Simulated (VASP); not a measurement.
# Core levels calculation, with input and output: Ru (part 1 of 2)

The run: core levels calculation of Ru (16 atoms in the cell). Method and program: Kohn-Sham DFT of a periodic cell, PBEsol, VASP PAW PBE potentials, minimal, no spin polarisation (VASP 6.6.1).

The structure derives from an entry of the Crystallography Open Database.

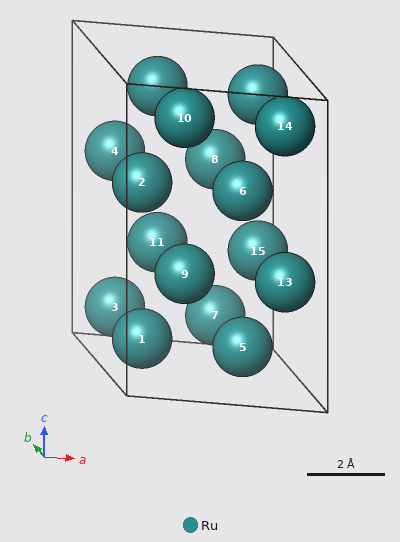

*The input geometry (spheres-only view of the cell of the calculation, seen slightly off an axis; atoms are numbered from 1 in the order of the input).*

INCAR:
```
SYSTEM = Ru
PREC = Accurate
ENCUT = 500
EDIFF = 1E-6
ISMEAR = 1
SIGMA = 0.1
LREAL = .False.
LASPH = .True.
NELM = 100
ALGO = Normal
ISIF = 2
LWAVE = .False.
LCHARG = .False.
GGA = PS
ICORELEVEL = 1
KPAR = 4
```

KPOINTS:
```
Automatic mesh
0
Gamma
  7 7 4
  0 0 0
```

POSCAR:
```
Ru
1.0
    5.4116000000      0.0000000000      0.0000000000
   -2.7058000000      4.6865830750      0.0000000000
    0.0000000000      0.0000000000      8.5638000000
Ru
16
Direct
    0.1666666666      0.3333333334      0.1250000000
    0.1666666666      0.3333333334      0.6250000000
    0.1666666666      0.8333333333      0.1250000000
    0.1666666666      0.8333333333      0.6250000000
    0.6666666666      0.3333333334      0.1250000000
    0.6666666666      0.3333333334      0.6250000000
    0.6666666666      0.8333333333      0.1250000000
    0.6666666666      0.8333333333      0.6250000000
    0.3333333334      0.1666666666      0.3750000000
    0.3333333334      0.1666666666      0.8750000000
    0.3333333334      0.6666666666      0.3750000000
    0.3333333334      0.6666666666      0.8750000000
    0.8333333333      0.1666666666      0.3750000000
    0.8333333333      0.1666666666      0.8750000000
    0.8333333333      0.6666666666      0.3750000000
    0.8333333333      0.6666666666      0.8750000000
```

Hardware: 4 threads of Intel Xeon (Sapphire Rapids), 64 GiB of memory available, shared host.

Launch command:
```bash
cat potpaw_PBE.64/Ru/POTCAR > POTCAR
mpirun -np 4 vasp_std > vasp.out
```

OSZICAR:
```
N       E                     dE             d eps       ncg     rms          rms(c)
DAV:   1     0.822325464327E+03    0.82233E+03   -0.58232E+04  3648   0.157E+03
DAV:   2    -0.990057099968E+02   -0.92133E+03   -0.87970E+03  3696   0.353E+02
DAV:   3    -0.171818616207E+03   -0.72813E+02   -0.69528E+02  5536   0.790E+01
DAV:   4    -0.175732807228E+03   -0.39142E+01   -0.38029E+01  4608   0.182E+01
DAV:   5    -0.175920316108E+03   -0.18751E+00   -0.18561E+00  5160   0.387E+00    0.527E+01
DAV:   6    -0.164587343703E+03    0.11333E+02   -0.27454E+01  4128   0.217E+01    0.149E+01
DAV:   7    -0.163123340353E+03    0.14640E+01   -0.56228E+00  4896   0.847E+00    0.175E+00
DAV:   8    -0.163023563103E+03    0.99777E-01   -0.11677E-01  5000   0.960E-01    0.117E+00
DAV:   9    -0.162975617838E+03    0.47945E-01   -0.20051E-02  4568   0.483E-01    0.237E-01
DAV:  10    -0.162975395699E+03    0.22214E-03   -0.27935E-03  4288   0.223E-01    0.307E-02
DAV:  11    -0.162975366994E+03    0.28705E-04   -0.83499E-05  5504   0.257E-02    0.252E-02
DAV:  12    -0.162975347078E+03    0.19916E-04   -0.49513E-05  4324   0.297E-02    0.160E-03
DAV:  13    -0.162975346214E+03    0.86448E-06   -0.55688E-07  2704   0.265E-03
   1 F= -.16297535E+03 E0= -.16297091E+03  d E =-.133004E-01
```

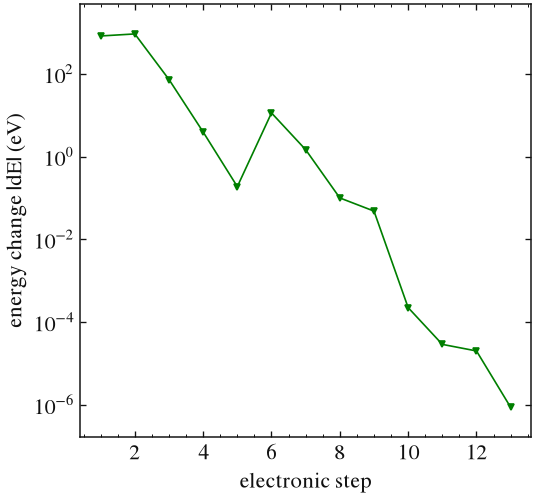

*Convergence of the self-consistent field: energy change |dE| against the electronic step.*

It takes 13 electronic steps. The density is held fixed in the first few steps, and dE rises again when its update begins.

Parts of OUTCAR:
```
SYSTEM = Ru
   PREC = Accurate
   ENCUT = 500
   EDIFF = 1E-6
   ISMEAR = 1
   LREAL = .False.
   LASPH = .True.
   NELM = 100
   ISIF = 2
   GGA = PS

 ion  position               nearest neighbor table
   1  0.167  0.333  0.125-  11 2.65  12 2.65  13 2.65  14 2.65   9 2.65  10 2.65   3 2.71   7 2.71
                             5 2.71   5 2.71   7 2.71   3 2.71
   2  0.167  0.333  0.625-  11 2.65  12 2.65  13 2.65  14 2.65   9 2.65  10 2.65   4 2.71   8 2.71
                             6 2.71   6 2.71   8 2.71   4 2.71
   3  0.167  0.833  0.125-   9 2.65  10 2.65  15 2.65  16 2.65  11 2.65  12 2.65   1 2.71   5 2.71
                             7 2.71   7 2.71   5 2.71   1 2.71
   4  0.167  0.833  0.625-   9 2.65  10 2.65  15 2.65  16 2.65  11 2.65  12 2.65   2 2.71   6 2.71
                             8 2.71   8 2.71   6 2.71   2 2.71
   5  0.667  0.333  0.125-  15 2.65  16 2.65   9 2.65  10 2.65  13 2.65  14 2.65   7 2.71   3 2.71
                             1 2.71   1 2.71   3 2.71   7 2.71
   6  0.667  0.333  0.625-  15 2.65  16 2.65   9 2.65  10 2.65  13 2.65  14 2.65   8 2.71   4 2.71
                             2 2.71   2 2.71   4 2.71   8 2.71
   7  0.667  0.833  0.125-  11 2.65  12 2.65  13 2.65  14 2.65  15 2.65  16 2.65   5 2.71   1 2.71
                             3 2.71   3 2.71   1 2.71   5 2.71
   8  0.667  0.833  0.625-  11 2.65  12 2.65  13 2.65  14 2.65  15 2.65  16 2.65   6 2.71   2 2.71
                             4 2.71   4 2.71   2 2.71   6 2.71
   9  0.333  0.167  0.375-   5 2.65   6 2.65   3 2.65   4 2.65   1 2.65   2 2.65  13 2.71  15 2.71
                            11 2.71  11 2.71  15 2.71  13 2.71
  10  0.333  0.167  0.875-   5 2.65   6 2.65   3 2.65   4 2.65   1 2.65   2 2.65  14 2.71  16 2.71
                            12 2.71  12 2.71  16 2.71  14 2.71
  11  0.333  0.667  0.375-   1 2.65   2 2.65   7 2.65   8 2.65   3 2.65   4 2.65  15 2.71  13 2.71
                             9 2.71   9 2.71  13 2.71  15 2.71
  12  0.333  0.667  0.875-   1 2.65   2 2.65   7 2.65   8 2.65   3 2.65   4 2.65  16 2.71  14 2.71
                            10 2.71  10 2.71  14 2.71  16 2.71
  13  0.833  0.167  0.375-   7 2.65   8 2.65   1 2.65   2 2.65   5 2.65   6 2.65   9 2.71  11 2.71
                            15 2.71  15 2.71  11 2.71   9 2.71
  14  0.833  0.167  0.875-   7 2.65   8 2.65   1 2.65   2 2.65   5 2.65   6 2.65  10 2.71  12 2.71
                            16 2.71  16 2.71  12 2.71  10 2.71
  15  0.833  0.667  0.375-   5 2.65   6 2.65   3 2.65   4 2.65   7 2.65   8 2.65  11 2.71   9 2.71
                            13 2.71  13 2.71   9 2.71  11 2.71
  16  0.833  0.667  0.875-   5 2.65   6 2.65   3 2.65   4 2.65   7 2.65   8 2.65  12 2.71  10 2.71
                            14 2.71  14 2.71  10 2.71  12 2.71

  LATTYP: Found a hexagonal cell.
 ALAT       =     5.4116000000
 C/A-ratio  =     1.5824894671

  Lattice vectors:

 A1 = (   5.4116000000,   0.0000000000,   0.0000000000)
 A2 = (  -2.7058000000,   4.6865830750,   0.0000000000)
 A3 = (   0.0000000000,   0.0000000000,   8.5638000000)

Analysis of symmetry for initial positions (statically):
=====================================================================
 Subroutine PRICEL returns following result:

  LATTYP: Found a hexagonal cell.
 ALAT       =     2.7058000005
 C/A-ratio  =     1.5824894668

  Lattice vectors:

 A1 = (   2.7058000005,   0.0000000000,   0.0000000000)
 A2 = (  -1.3529000000,   2.3432915375,   0.0000000000)
 A3 = (   0.0000000000,   0.0000000000,   4.2819000000)

   8 primitive cells build up your supercell.

 Routine SETGRP: Setting up the symmetry group for a
 hexagonal supercell.

 Subroutine GETGRP returns: Found 24 space group operations
 (whereof 12 operations were pure point group operations)
 out of a pool of 24 trial point group operations.

The static configuration has the point symmetry D_3d.
 The point group associated with its full space group is D_6h.

Analysis of symmetry for dynamics (positions and initial velocities):
=====================================================================
 Subroutine PRICEL returns following result:

  LATTYP: Found a hexagonal cell.
 ALAT       =     2.7058000005
 C/A-ratio  =     1.5824894668

  Lattice vectors:

 A1 = (   2.7058000005,   0.0000000000,   0.0000000000)
 A2 = (  -1.3529000000,   2.3432915375,   0.0000000000)
 A3 = (   0.0000000000,   0.0000000000,   4.2819000000)

   8 primitive cells build up your supercell.

 Routine SETGRP: Setting up the symmetry group for a
 hexagonal supercell.

 Subroutine GETGRP returns: Found 24 space group operations
 (whereof 12 operations were pure point group operations)
 out of a pool of 24 trial point group operations.

The dynamic configuration has the point symmetry D_3d.
 The point group associated with its full space group is D_6h.

 Subroutine INISYM returns: Found 24 space group operations
 (whereof 12 operations are pure point group operations),
 and found     8 'primitive' translations

----------------------------------------------------------------------------------------

                                     Primitive cell

  volume of cell :      27.1493

  direct lattice vectors                    reciprocal lattice vectors
     2.705800001  0.000000000  0.000000000     0.369576465  0.213375072  0.000000000
    -1.352900000  2.343291537  0.000000000     0.000000000  0.426750144  0.000000000
     0.000000000  0.000000000  4.281900000     0.000000000  0.000000000  0.233541185

  length of vectors
     2.705800001  2.705800000  4.281900000     0.426750143  0.426750144  0.233541185

  position of ions in fractional coordinates (direct lattice)
     0.333333333  0.666666667  0.250000000
     0.666666667  0.333333333  0.750000000

  ion indices of the primitive-cell ions
   primitive index   ion index
                 1           1
                 2           9

----------------------------------------------------------------------------------------

 KPOINTS: Automatic mesh

Automatic generation of k-mesh.
 Grid dimensions read from file:
 generate k-points for:    7    7    4

 Generating k-lattice:

  Cartesian coordinates                     Fractional coordinates (reciprocal lattice)
     0.026398319  0.015241077  0.000000000     0.142857143  0.000000000  0.000000000
     0.000000000  0.030482153  0.000000000     0.000000000  0.142857143  0.000000000
     0.000000000  0.000000000  0.029192648     0.000000000  0.000000000  0.250000000

  Length of vectors
     0.030482153  0.030482153  0.029192648

  Shift w.r.t. Gamma in fractional coordinates (k-lattice)
     0.000000000  0.000000000  0.000000000

 Subroutine IBZKPT returns following result:
 ===========================================

 Found     24 irreducible k-points:

 Following reciprocal coordinates:
            Coordinates               Weight
  0.000000  0.000000  0.000000      1.000000
  0.142857 -0.000000  0.000000      6.000000
  0.285714 -0.000000  0.000000      6.000000
  0.428571 -0.000000  0.000000      6.000000
  0.142857  0.142857  0.000000      6.000000
  0.285714  0.142857  0.000000     12.000000
  0.428571  0.142857  0.000000      6.000000
  0.285714  0.285714  0.000000      6.000000
  0.000000  0.000000  0.250000      2.000000
  0.142857 -0.000000  0.250000     12.000000
  0.285714 -0.000000  0.250000     12.000000
  0.428571 -0.000000  0.250000     12.000000
  0.142857  0.142857  0.250000     12.000000
  0.285714  0.142857  0.250000     24.000000
  0.428571  0.142857  0.250000     12.000000
  0.285714  0.285714  0.250000     12.000000
  0.000000  0.000000  0.500000      1.000000
  0.142857 -0.000000  0.500000      6.000000
  0.285714 -0.000000  0.500000      6.000000
  0.428571 -0.000000  0.500000      6.000000
  0.142857  0.142857  0.500000      6.000000
  0.285714  0.142857  0.500000     12.000000
  0.428571  0.142857  0.500000      6.000000
  0.285714  0.285714  0.500000      6.000000
   k-points           NKPTS =     24   k-points in BZ     NKDIM =     24   number of bands    NBANDS=     76
   number of dos      NEDOS =    301   number of ions     NIONS =     16
   total plane-waves  NPLWV = 102400
   dimension x,y,z NGX =    40 NGY =   40 NGZ =   64
   dimension x,y,z NGXF=    80 NGYF=   80 NGZF=  128
   ions per type =              16
   NGX,Y,Z   is equivalent  to a cutoff of  12.29, 12.29, 12.42 a.u.
   NGXF,Y,Z  is equivalent  to a cutoff of  24.58, 24.58, 24.85 a.u.
 SYSTEM =  Ru
   PREC   = accura    normal or accurate (medium, high low for compatibility)
   ISTART =      0    job   : 0-new  1-cont  2-samecut
   ICHARG =      2    charge: 1-file 2-atom 10-const
   ISPIN  =      1    spin polarized calculation?
   LNONCOLLINEAR =      F non collinear calculations
   LSORBIT =      F    spin-orbit coupling
   LASPH  =      T    aspherical Exc in radial PAW
   ENCUT  =  500.0 eV  36.75 Ry    6.06 a.u.   9.87  9.87 15.61*2*pi/ulx,y,z
   NELM   =    100;   NELMIN=  2; NELMDL= -5     # of ELM steps
   EDIFF  = 0.1E-05   stopping-criterion for ELM
   LREAL  =      F    real-space projection
   EDIFFG = 0.1E-04   stopping-criterion for IOM
   NSW    =      0    number of steps for IOM
   IBRION =     -1    ionic relax: 0-MD 1-quasi-New 2-CG
   NFREE  =      0    steps in history (QN), initial steepest desc. (CG)
   ISIF   =      2    stress and relaxation
   ISYM   =      2    0-nonsym 1-usesym 2-fastsym
   POTIM  = 0.5000    time-step for ionic-motion
   TEBEG  =    0.0;   TEEND  =   0.0 temperature during run
   PSTRESS=    0.0 pullay stress
   NELECT =     128.0000    total number of electrons
   NUPDOWN=      -1.0000    fix difference up-down
   EMIN   =  10.00;   EMAX   =-10.00  energy-range for DOS
   EFERMI =   0.00;   METHOD = LEGACY
   ISMEAR =     1;   SIGMA  =   0.10  broadening in eV -4-tet -1-fermi 0-gaus
   EFERMI_NEDOS =   21; number of points for ismear=-14 and -15
   IALGO  =     38    algorithm
   IMIX   =      4    mixing-type and parameters
     AMIX     =   0.40;   BMIX     =  1.00
     AMIX_MAG =   1.60;   BMIX_MAG =  1.00
  volume/ion in A,a.u.               =      13.57        91.61
  Fermi-wavevector in a.u.,A,eV,Ry     =   1.372551  2.593746 25.631983  1.883898
  Thomas-Fermi vector in A             =   2.498148
   LORBIT       =      0    0 simple, 1 ext, 2 COOP (PROOUT), +10 PAW based schemes
   GGA     = PS    functional components
   LHFCALC =     F    Hartree Fock is set to
   AEXX    =    0.0000 exact exchange contribution
   IVDW    =     0    specifies the selected vdW correction
   LEPSILON=     F    determine dielectric tensor
   LRPA    =     F    only Hartree local field effects (RPA)
 non-spin polarized calculation
 Methfessel and Paxton  Order N= 1 SIGMA  =   0.10
  energy-cutoff  :      500.00
  volume of cell :      217.19
 maximum number of plane-waves:      5548
 NGX is ok and might be reduce to    40
   NGX = 19   NGY = 19   NGZ = 31

 number of electron     127.9999977 magnetization

 Free energy of the ion-electron system (eV)
  ---------------------------------------------------
  ext. energy  EPLUGINS =         0.00000000
  ---------------------------------------------------
  free energy    TOTEN  =      -162.97534621 eV

  energy without entropy =     -162.96204586  energy(sigma->0) =     -162.97091276

 the core state eigenenergies are
   1-  1s -21918.1528  2s  -3138.5156  2p  -2809.0498  3s   -540.1308  3p   -431.9026
       3d   -257.9032  4s    -60.6129  4p    -30.5753
   2-  1s -21918.1528  2s  -3138.5156  2p  -2809.0498  3s   -540.1308  3p   -431.9026
       3d   -257.9032  4s    -60.6129  4p    -30.5753
   3-  1s -21918.1528  2s  -3138.5156  2p  -2809.0498  3s   -540.1308  3p   -431.9026
       3d   -257.9032  4s    -60.6129  4p    -30.5753
   4-  1s -21918.1528  2s  -3138.5156  2p  -2809.0498  3s   -540.1308  3p   -431.9026
       3d   -257.9032  4s    -60.6129  4p    -30.5753
   5-  1s -21918.1528  2s  -3138.5156  2p  -2809.0498  3s   -540.1308  3p   -431.9026
       3d   -257.9032  4s    -60.6129  4p    -30.5753
   6-  1s -21918.1528  2s  -3138.5156  2p  -2809.0498  3s   -540.1308  3p   -431.9026
       3d   -257.9032  4s    -60.6129  4p    -30.5753
   7-  1s -21918.1528  2s  -3138.5156  2p  -2809.0498  3s   -540.1308  3p   -431.9026
       3d   -257.9032  4s    -60.6129  4p    -30.5753
   8-  1s -21918.1528  2s  -3138.5156  2p  -2809.0498  3s   -540.1308  3p   -431.9026
       3d   -257.9032  4s    -60.6129  4p    -30.5753
   9-  1s -21918.1528  2s  -3138.5156  2p  -2809.0498  3s   -540.1308  3p   -431.9026
       3d   -257.9032  4s    -60.6129  4p    -30.5753
  10-  1s -21918.1528  2s  -3138.5156  2p  -2809.0498  3s   -540.1308  3p   -431.9026
       3d   -257.9032  4s    -60.6129  4p    -30.5753
  11-  1s -21918.1528  2s  -3138.5156  2p  -2809.0498  3s   -540.1308  3p   -431.9026
       3d   -257.9032  4s    -60.6129  4p    -30.5753
  12-  1s -21918.1528  2s  -3138.5156  2p  -2809.0498  3s   -540.1308  3p   -431.9026
       3d   -257.9032  4s    -60.6129  4p    -30.5753
  13-  1s -21918.1528  2s  -3138.5156  2p  -2809.0498  3s   -540.1308  3p   -431.9026
       3d   -257.9032  4s    -60.6129  4p    -30.5753
  14-  1s -21918.1528  2s  -3138.5156  2p  -2809.0498  3s   -540.1308  3p   -431.9026
       3d   -257.9032  4s    -60.6129  4p    -30.5753
  15-  1s -21918.1528  2s  -3138.5156  2p  -2809.0498  3s   -540.1308  3p   -431.9026
       3d   -257.9032  4s    -60.6129  4p    -30.5753
  16-  1s -21918.1528  2s  -3138.5156  2p  -2809.0498  3s   -540.1308  3p   -431.9026
       3d   -257.9032  4s    -60.6129  4p    -30.5753

 E-fermi :  12.3951     XC(G=0): -13.9484     alpha+bet :-19.7273

 val. band max:       12.3827472753   @ k =   0.2857   0.1429   0.2500
 cond. band min:      12.4016239886   @ k =   0.0000   0.0000   0.2500
 fundamental gap:      0.0188767134
 Fermi energy:        12.3950949936

 k-point     1 :       0.0000    0.0000    0.0000
  band No.  band energies     occupation
      1       4.3515      2.00000
      2       6.1824      2.00000
      3       6.2522      2.00000
      4       6.2522      2.00000
      5       6.2522      2.00000
      6       6.2930      2.00000
      7       6.2930      2.00000
      8       6.3346      2.00000
      9       6.3346      2.00000
     10       6.3346      2.00000
     11       6.3346      2.00000
     12       6.3346      2.00000
     13       6.3346      2.00000
     14       6.8898      2.00000
     15       6.8898      2.00000
     16       6.8898      2.00000
     17       7.0111      2.00000
     18       7.0111      2.00000
     19       7.0111      2.00000
     20       7.8736      2.00000
     21       7.8736      2.00000
     22       7.8736      2.00000
     23       7.8736      2.00000
     24       7.8736      2.00000
     25       7.8736      2.00000
     26       9.3926      2.00000
     27       9.3926      2.00000
     28       9.3926      2.00000
     29       9.6499      2.00000
     30       9.6499      2.00000
     31       9.6499      2.00000
     32       9.6499      2.00000
     33       9.6697      2.00000
     34       9.6697      2.00000
     35       9.8163      2.00000
     36       9.8163      2.00000
     37       9.9829      2.00000
     38      10.3254      2.00000
     39      10.3254      2.00000
     40      10.3254      2.00000
     41      10.5008      2.00000
     42      10.5008      2.00000
     43      10.5814      2.00000
     44      10.5814      2.00000
     45      10.5814      2.00000
     46      10.8807      2.00000
     47      10.8807      2.00000
     48      10.8807      2.00000
     49      11.0229      2.00000
     50      11.0229      2.00000
     51      11.3528      2.00000
     52      11.3528      2.00000
     53      11.3528      2.00000
     54      11.3528      2.00000
     55      11.3528      2.00000
     56      11.3528      2.00000
     57      12.8374     -0.00000
```

The VASP run behind this (16 atoms in its input) needed 84 s on 4 MPI ranks of Intel Xeon Platinum 8488C (Sapphire Rapids). The machine was shared with other jobs, which can slow a run.
